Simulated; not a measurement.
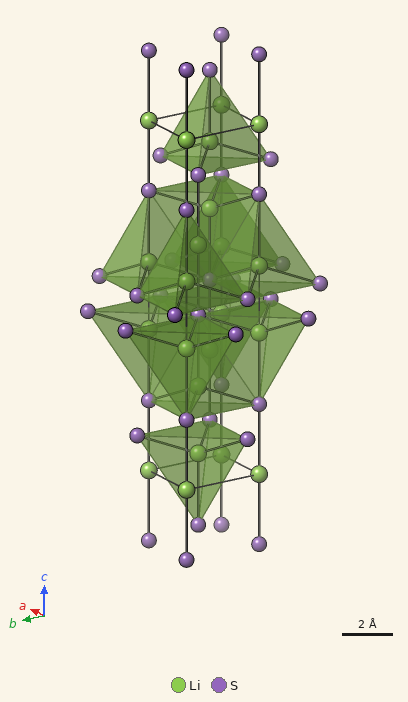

**Figure 1.** The input geometry (polyhedral view of the cell 3 times as large as that of the calculation, set on its symmetry axes, seen at an oblique angle; polyhedra are completed across the faces of the cell). An atom can appear more than once, as a periodic image.

# Single-point calculation of Li3S2

The run: single-point calculation of Li3S2 (5 atoms in the cell). Method and program: DFT PBE, scalar-relativistic, plane waves, PAW, no spin polarisation.

The structure was made by a generator, so it may or may not be a known phase. Figures and captions count atoms from 1; the log counts them from 0 in places.

Input file
```yaml
crystal:
  lattice:
    - [2.25388644, 1.30128194, 4.77313022]
    - [-2.25388644, 1.30128194, 4.77313022]
    - [0.0, -2.60256389, 4.77313022]
  atoms:
    - { symbol: Li, position: [0.59574401, 0.59574401, 0.59574401] }
    - { symbol: Li, position: [0.40425599, 0.40425599, 0.40425599] }
    - { symbol: Li, position: [0.0, 0.0, 0.0] }
    - { symbol: S, position: [0.200046, 0.200046, 0.200046] }
    - { symbol: S, position: [0.799954, 0.799954, 0.799954] }
basis:
  ecutwfc: 420
kpoints:
  mp_grid: { grid: [6, 6, 6] }
hamiltonian:
  xc: pbe
scf:
  occupations: { method: gaussian, width: 0.1 }
  lower_state_search: "off"
output:
  forces: true
  stress: true
  eigenvalues: true
```

Hardware: 1 thread of AMD EPYC (Zen 2), 12 GiB of memory available, shared host.

Launched with:
```bash
dft run input.yaml --threads 1 --pin off --max-ram 2560MiB --backend cpu --events-out ev --progress --plain --runs-dir out
```

Log
```
Engine: dft, x86_64-unknown-linux-gnu
Pseudopotentials: kind: paw
Pseudopotential: Li, paw, valence charge 3, recommended cutoff 420 eV (normal), Li.paw
Pseudopotential: S, paw, valence charge 6, recommended cutoff 420 eV (normal), S.paw
Functional definition: PBE
  parameter kappa = 0.804
  parameter beta = 0.06672455060314922
  exchange = pbe_x(kappa = kappa, mu = beta*pi^2/3)
  correlation = pbe_c(beta = beta)
Crystal: 5 atoms, lattice volume = 83.996 Å³
Basis set: ecut = 420 eV, 1623 PW (Γ), exchange–correlation on 80×80×80 points (8 copies of the dense FFT grid, shifted against one another)
Bands: 16, of which v1, the nominal top of the filled ones, is band 11 counted from 1 (10 counted from 0)
Symmetry: 12 space group operations
Space group: R-3m (ITA 166), of the structure as read, at distance tolerance 4.4e-5 Å
k-points: 32 of 216
Non-local potential: Li, projectors of the file, l = 0: 3, l = 1: 2, l = 2: 1
Non-local potential: S, projectors of the file, l = 0: 2, l = 1: 2, l = 2: 2
PAW form: soft (Blöchl's): semilocal exchange-correlation on the pseudo side does not see the compensation charge
PAW one-centre angular grid: Li, 110 points (default); XC on 64 Gauss nodes
PAW one-centre angular grid: S, 110 points (default); XC on 64 Gauss nodes
Initial density: superposition of atomic densities (neutral atoms: chi_scale 0, normalization atom), corrected by the library's trained network
Initial wavefunctions: pseudopotential atomic-orbital guess
Functional: x = pbe(κ = 0.804, μ = 0.2195149727645171), c = pbe(β = 0.06672455060314922)
SCF iter   1: F=—  HF=-2420.258775 eV  |F-HF|=—  |Δ(HF+E_count)|=         —  Δρ=2.53e-3  dr2=1.11e-2  ethr=1.77e-3  ⟨swp⟩=5.2  Hψ=2619  notcnv=0
preconditioner: auto → Kerker (q_TF=auto, 2.165 Å⁻¹)  [metal: Δε(μ)=0.099 eV  Ē_g=8.755 eV  σ=0.100 eV  W_gap=0.44  n_scr=14 (ndim 8)  ℏωp=15.7 eV  f_vac=0.000  D(μ)=2.14/eV (n_scr^D=14)]
SCF iter   2: F=—  HF=-2420.257132 eV  |F-HF|=—  |Δ(HF+E_count)|=   1.64e-3  Δρ=1.46e-3  dr2=3.62e-3  ethr=5.28e-5  ⟨swp⟩=1.1  Hψ=770  notcnv=0
SCF iter   3: F=—  HF=-2420.257018 eV  |F-HF|=—  |Δ(HF+E_count)|=   1.14e-4  Δρ=4.15e-4  dr2=1.53e-4  ethr=1.72e-5  ⟨swp⟩=2.3  Hψ=660  notcnv=0
SCF iter   4: F=—  HF=-2420.257053 eV  |F-HF|=—  |Δ(HF+E_count)|=   3.49e-5  Δρ=1.18e-4  dr2=2.81e-5  ethr=7.30e-7  ⟨swp⟩=2.6  Hψ=727  notcnv=0
SCF iter   5: F=—  HF=-2420.257051 eV  |F-HF|=—  |Δ(HF+E_count)|=   1.89e-6  Δρ=3.02e-5  dr2=8.57e-7  ethr=1.34e-7  ⟨swp⟩=2.2  Hψ=646  notcnv=0
SCF iter   6: F=-2420.257051 eV  HF=-2420.257051 eV  |F-HF|=7.60e-10  |Δ(HF+E_count)|=   1.64e-7  Δρ=5.98e-6  dr2=4.15e-8  ethr=4.76e-10  ⟨swp⟩=7.0  Hψ=2307  notcnv=0
SCF 1 converged in 6 iterations: F = -2420.257051 eV  dr2 = 4.15e-8
  greatest PAW one-centre occupation: 1.000 electrons in one spin orbital (limit 2), on the Li atom at site 1 (counted from 0), in its partial waves of l = 0
```

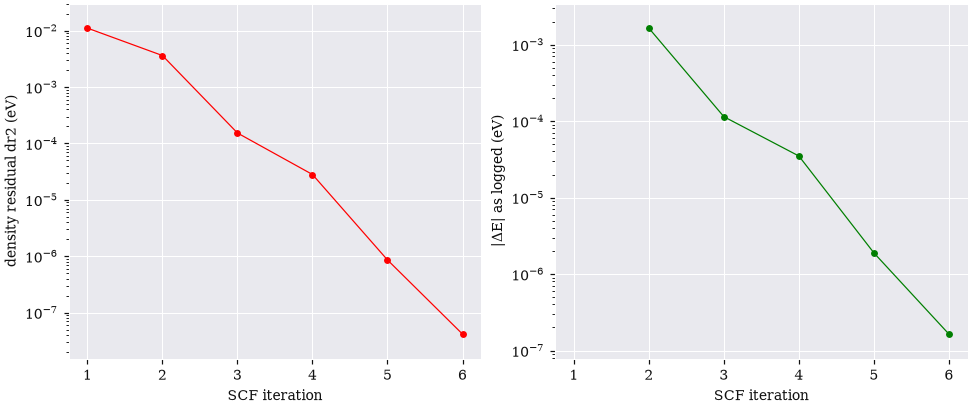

**Figure 2.** Convergence of the self-consistent field: density residual dr2 and size of the energy change against the SCF iteration. The residual falls at every step.

```
SCF converged after 6 iterations
Free energy (F): -2420.257051 eV
Harris-Foulkes:  -2420.257051 eV  (|F-HF|=7.60e-10)
Internal energy: -2420.246209 eV  (E = F + TS)
E sigma→0 (E₀):  -2420.251630 eV
Entropy (-TS):   -0.010842 eV (-2.168 meV/atom)
Fermi energy:    4.176704 eV
--- Per-component energies (eV) ---
  E_band       = -269.571983
  E_kinetic    = 274.657867
  E_local      = -582.597299  (includes V_loc(G=0)·N_el)
  E_nonlocal   = -41.837745
  E_hartree    = 171.419268
  E_xc         = -225.087498
  E_vxc        = -214.634309  (∫ρ·V_xc dr)
  E_paw        = -1263.398655  (= ΣΔE_a)
  E_vpaw       = -47.999593  (= ΣTr[D̂ρ^β])
  E_aug_tail   = 0.000027  (compensation charges beyond the density's cutoff)
  E_ewald      = -753.402175
  E_smearing   = -0.010842  (= −TS)
  E_closure    = -0.000000  (closes the sum)
  Σ components = -2420.257051   (vs F -2420.257051, Δ=0.00e0)
--- Forces (eV/Å), atoms counted from 1 ---
  atom   1  Li    -0.00000000     0.00000000    -0.26922627
  atom   2  Li     0.00000000    -0.00000000     0.26922627
  atom   3  Li    -0.00000000    -0.00000000     0.00000000
  atom   4  S      0.00000000    -0.00000000     2.21127482
  atom   5  S     -0.00000000     0.00000000    -2.21127482
  max |Σ_I F_I| component: 9.25e-18 eV/Å
--- Stress (GPa, compression-positive) ---
        2.877095       0.000000      -0.000000
        0.000000       2.877095       0.000000
       -0.000000       0.000000     -10.557763
  P = ⅓ Tr σ = -1.6012 GPa (-16.012 kbar)
--- Band table (eV; the first three rows and the last of 32) ---
  k-point 0: bands = ["-43.2127", "-42.3084", "-42.2956", "-9.3524", "-6.1872", "0.8646", "0.8646", "1.2502", "1.4688", "3.3759", "3.3759", "5.5784", "7.6132", "7.6132", "8.6686", "8.8927"]
  k-point 1: bands = ["-43.2127", "-42.3082", "-42.2959", "-9.2019", "-6.4320", "0.3414", "0.6262", "1.4504", "1.8016", "3.2160", "3.6282", "5.7731", "7.1642", "7.3609", "8.9735", "9.5229"]
  k-point 2: bands = ["-43.2125", "-42.3077", "-42.2965", "-8.7909", "-7.0319", "0.0073", "0.2696", "1.4805", "1.7215", "3.4090", "3.8136", "6.2326", "7.3422", "7.4550", "9.1702", "10.2174"]
  k-point 31: bands = ["-43.2127", "-42.3050", "-42.2991", "-9.2769", "-6.3431", "0.1151", "0.8724", "0.8724", "2.7282", "3.0059", "3.0059", "7.7151", "8.0791", "8.9240", "8.9240", "10.5428"]
```

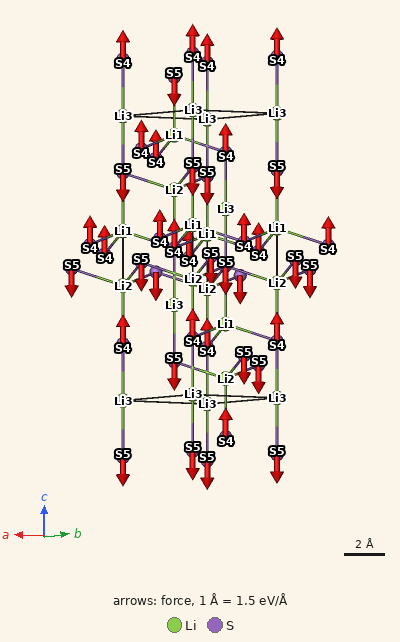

**Figure 3.** Forces on the atoms as red arrows (ball-and-stick view of the cell 3 times as large as that of the calculation, set on its symmetry axes, seen at an oblique angle; bonded neighbours outside the cell are drawn too; atoms are numbered from 1 in the order of the input). The largest act on S4, S5 (2.21 eV/Å). The geometry is not a stationary point of this energy.

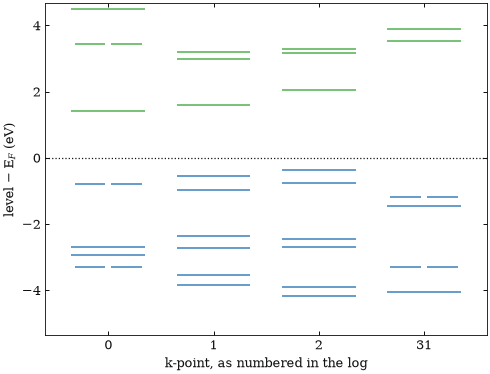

**Figure 4.** Kohn–Sham levels near the Fermi level (dotted) at the few k-points that the log prints; levels within 0.02 eV of each other stand side by side. The system is metallic on the full mesh.

Summary

```tsv
quantity	value
outcome	converged
space group (tolerance 0.01 Å)	R-3m (166)
electrons treated	21
free energy	−2420.2571 eV
Fermi energy	4.177 eV
gap on the k-point mesh	none (metallic)
pressure	−1.60 GPa
largest force (length of the vector)	2.211 eV/Å
wall time	2 s
peak memory	0.39 GiB
```

Remarks

The cell holds an odd number of electrons but the run has no spin polarisation, so a band is left half filled.
